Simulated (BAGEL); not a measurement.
# HF/cc-pVDZ (density fitting with cc-pvqz-jkfit) run of C4H5N (SMILES C/C=C/C#N)

Aim: the vertical singlet–triplet gap of C4H5N at HF/cc-pVDZ (density fitting with cc-pvqz-jkfit), from 2 runs. 

Program for the calculation: BAGEL 1.2.2.

**The experiment to reproduce.**

From NIST CCCBDB, for the gas: dipole moment 4.5 D.

The results are compared with them further down.

## Step 1: Starting point

C4H5N has 10 atoms, charge 0, and is taken as a singlet. SMILES: `C/C=C/C#N`. Geometry: relaxed at PBE0-D4/def2-TZVP.

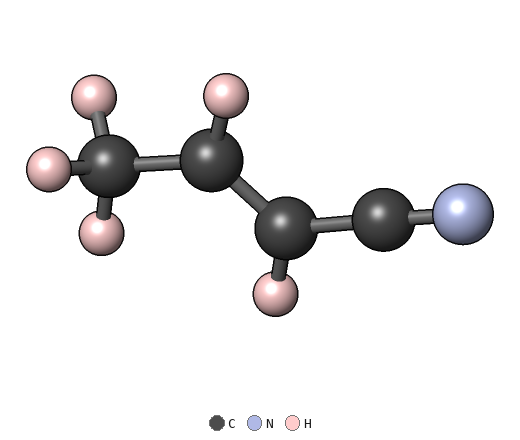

The structure, seen from a chosen angle (carbon dark grey, nitrogen light blue, hydrogen pink).

## Step 2: The energy at HF/cc-pVDZ (density fitting with cc-pvqz-jkfit)

The input, hf.json:

```json
{ "bagel": [

{
  "title": "molecule",
  "basis": "cc-pvdz.json",
  "df_basis": "cc-pvqz-jkfit",
  "angstrom": "true",
  "geometry": [
    { "atom": "C", "xyz": [   -0.671820,   -1.304830,    0.459770 ] },
    { "atom": "C", "xyz": [   -0.394790,    0.111030,    0.117550 ] },
    { "atom": "C", "xyz": [    0.766730,    0.556490,   -0.362690 ] },
    { "atom": "C", "xyz": [    0.990080,    1.923780,   -0.677640 ] },
    { "atom": "N", "xyz": [    1.190610,    3.028220,   -0.938870 ] },
    { "atom": "H", "xyz": [   -0.953280,   -1.396560,    1.513360 ] },
    { "atom": "H", "xyz": [   -1.519710,   -1.680820,   -0.121100 ] },
    { "atom": "H", "xyz": [    0.190730,   -1.945580,    0.272300 ] },
    { "atom": "H", "xyz": [   -1.198750,    0.826070,    0.272020 ] },
    { "atom": "H", "xyz": [    1.600210,   -0.117820,   -0.534690 ] }
  ]
},
{
  "title": "hf"
},
{
  "title": "print",
  "file": "orbitals.molden",
  "orbitals": "true"
}

]}
```

The basis set cc-pVDZ is read from a file made from the Basis Set Exchange's data (not shown).

Command:

```console
$ BAGEL_NUM_THREADS=1 BAGEL hf.json > hf.out
```

Log:

```text
* using 1 threads per process

  ===============================================================
  ===============================================================

  *** Geometry ***

  { "atom" : "C", "xyz" : [     -1.269556,     -2.465771,      0.868839 ] },
  { "atom" : "C", "xyz" : [     -0.746045,      0.209816,      0.222137 ] },
  { "atom" : "C", "xyz" : [      1.448910,      1.051614,     -0.685385 ] },
  { "atom" : "C", "xyz" : [      1.870980,      3.635417,     -1.280554 ] },
  { "atom" : "N", "xyz" : [      2.249927,      5.722506,     -1.774207 ] },
  { "atom" : "H", "xyz" : [     -1.801438,     -2.639116,      2.859836 ] },
  { "atom" : "H", "xyz" : [     -2.871836,     -3.176289,     -0.228846 ] },
  { "atom" : "H", "xyz" : [      0.360427,     -3.676613,      0.514572 ] },
  { "atom" : "H", "xyz" : [     -2.265309,      1.561046,      0.514043 ] },
  { "atom" : "H", "xyz" : [      3.023959,     -0.222648,     -1.010418 ] },

  Number of auxiliary basis functions:      785

  Since a DF basis is specified, we compute 2- and 3-index integrals:
    o Being stored without compression. Storage requirement is 0.057 GB

  Number of basis functions:       95
  Number of electrons      :       36

    * METHOD: MOLECULE                             1.15

  *** RHF ***

  === Nuclear Repulsion ===
   139.0934830111

      * DIIS with orbital gradients will be used.

  === RHF iteration (cc-pvdz.json) ===
      0       -208.61190640          0.01476478           0.15
      1       -208.73959672          0.01159945           0.15
      2       -208.82138637          0.00241764           0.15
      3       -208.82587728          0.00064844           0.15
      4       -208.82623977          0.00010593           0.17
      5       -208.82625418          0.00003973           0.16
      6       -208.82625603          0.00001786           0.15
      7       -208.82625640          0.00000458           0.15
      8       -208.82625643          0.00000229           0.20
      9       -208.82625644          0.00000104           0.18
     10       -208.82625644          0.00000062           0.15
     11       -208.82625644          0.00000032           0.16
     12       -208.82625644          0.00000010           0.15
     13       -208.82625644          0.00000004           0.16
     14       -208.82625644          0.00000001           0.15
     15       -208.82625644          0.00000001           0.15
    * SCF iteration converged.

    * Permanent dipole moment:
           (    0.627554,     1.744476,    -0.520551) a.u.

    * METHOD: HF                                   2.89

    * METHOD: PRINT                                0.02

  ===============================================================
```

It took 4.5 s on 1 thread of Intel Xeon Platinum 8259CL at 2.50GHz (Skylake/Cascade Lake), shared host; peak memory 0.18 GiB.

## Step 3: The triplet

The input, job.json:

```json
{ "bagel": [

{
  "title": "molecule",
  "basis": "cc-pvdz.json",
  "df_basis": "cc-pvqz-jkfit",
  "angstrom": "true",
  "geometry": [
    { "atom": "C", "xyz": [   -0.671820,   -1.304830,    0.459770 ] },
    { "atom": "C", "xyz": [   -0.394790,    0.111030,    0.117550 ] },
    { "atom": "C", "xyz": [    0.766730,    0.556490,   -0.362690 ] },
    { "atom": "C", "xyz": [    0.990080,    1.923780,   -0.677640 ] },
    { "atom": "N", "xyz": [    1.190610,    3.028220,   -0.938870 ] },
    { "atom": "H", "xyz": [   -0.953280,   -1.396560,    1.513360 ] },
    { "atom": "H", "xyz": [   -1.519710,   -1.680820,   -0.121100 ] },
    { "atom": "H", "xyz": [    0.190730,   -1.945580,    0.272300 ] },
    { "atom": "H", "xyz": [   -1.198750,    0.826070,    0.272020 ] },
    { "atom": "H", "xyz": [    1.600210,   -0.117820,   -0.534690 ] }
  ]
},
{ "title": "uhf", "nopen": 2 },
{ "title": "print", "file": "orbitals.molden", "orbitals": "true" }

]}
```

The basis set cc-pVDZ is read from a file made from the Basis Set Exchange's data (not shown).

Command:

```console
$ BAGEL_NUM_THREADS=1 BAGEL job.json > job.out
```

Log:

```text
* using 1 threads per process

  ===============================================================
  ===============================================================

  *** Geometry ***

  { "atom" : "C", "xyz" : [     -1.269556,     -2.465771,      0.868839 ] },
  { "atom" : "C", "xyz" : [     -0.746045,      0.209816,      0.222137 ] },
  { "atom" : "C", "xyz" : [      1.448910,      1.051614,     -0.685385 ] },
  { "atom" : "C", "xyz" : [      1.870980,      3.635417,     -1.280554 ] },
  { "atom" : "N", "xyz" : [      2.249927,      5.722506,     -1.774207 ] },
  { "atom" : "H", "xyz" : [     -1.801438,     -2.639116,      2.859836 ] },
  { "atom" : "H", "xyz" : [     -2.871836,     -3.176289,     -0.228846 ] },
  { "atom" : "H", "xyz" : [      0.360427,     -3.676613,      0.514572 ] },
  { "atom" : "H", "xyz" : [     -2.265309,      1.561046,      0.514043 ] },
  { "atom" : "H", "xyz" : [      3.023959,     -0.222648,     -1.010418 ] },

  Number of auxiliary basis functions:      785

  Since a DF basis is specified, we compute 2- and 3-index integrals:
    o Being stored without compression. Storage requirement is 0.057 GB

  Number of basis functions:       95
  Number of electrons      :       36

    * METHOD: MOLECULE                             1.14

  *** Open-shell HF ***

  === Nuclear Repulsion ===
   139.0934830111

      * DIIS with orbital gradients will be used.

  === UHF iteration (cc-pvdz.json) ===
      0       -208.46606299          0.02855362           0.33
      1       -208.61391743          0.02242064           0.44
      2       -208.64415293          0.01850594           0.39
      3       -208.70908375          0.00219911           0.49
      4       -208.71315415          0.00074162           0.43
      5       -208.71448975          0.00029940           0.31
      6       -208.71520255          0.00011981           0.31
      7       -208.71545248          0.00009387           0.33
      8       -208.71561427          0.00008303           0.31
      9       -208.71584997          0.00005812           0.31
     10       -208.71605244          0.00002510           0.32
     11       -208.71608327          0.00001268           0.33
     12       -208.71610069          0.00000746           0.31
     13       -208.71611219          0.00000534           0.31
     14       -208.71611964          0.00000358           0.32
     15       -208.71612513          0.00000229           0.36
     16       -208.71612687          0.00000125           0.32
     17       -208.71612707          0.00000061           0.33
     18       -208.71612706          0.00000040           0.36
     19       -208.71612706          0.00000028           0.31
     20       -208.71612706          0.00000019           0.33
     21       -208.71612707          0.00000013           0.31
     22       -208.71612707          0.00000007           0.36
     23       -208.71612707          0.00000004           0.38
     24       -208.71612707          0.00000002           0.31
     25       -208.71612707          0.00000001           0.31
     26       -208.71612707          0.00000001           0.31
    * SCF iteration converged.

    * S^2 (UHF) is 2.1530

    * Permanent dipole moment:
           (    0.366158,     1.498386,    -0.387167) a.u.

    * METHOD: UHF                                  9.53

    * METHOD: PRINT                                0.02

  ===============================================================
```

It took 11 s on 1 thread of Intel Xeon Platinum 8259CL at 2.50GHz (Skylake/Cascade Lake), shared host; peak memory 0.19 GiB.

## Step 4: Results

Level: HF/cc-pVDZ (density fitting with cc-pvqz-jkfit).

```
                                        quantity          value
                           singlet: total energy  -208.82626 Eh
                          singlet: dipole moment         4.89 D
                            singlet: HOMO energy      -10.26 eV
                            singlet: LUMO energy        2.83 eV
                          singlet: HOMO–LUMO gap       13.10 eV
                           triplet: total energy  -208.71613 Eh
                          triplet: dipole moment         4.04 D
                                   triplet: ⟨S²⟩          2.153
vertical energy of the triplet above the singlet       2.997 eV
```

What this shows: At this shape the triplet lies 3.00 eV (289 kJ/mol) above the singlet. At HF/cc-pVDZ: The measured dipole moment is 4.50 D (NIST CCCBDB); the computed value is 0.39 D (9 %) too high. ⟨S²⟩ (triplet) is 2.15 where a pure triplet has 2.00: the reference is spin-contaminated.
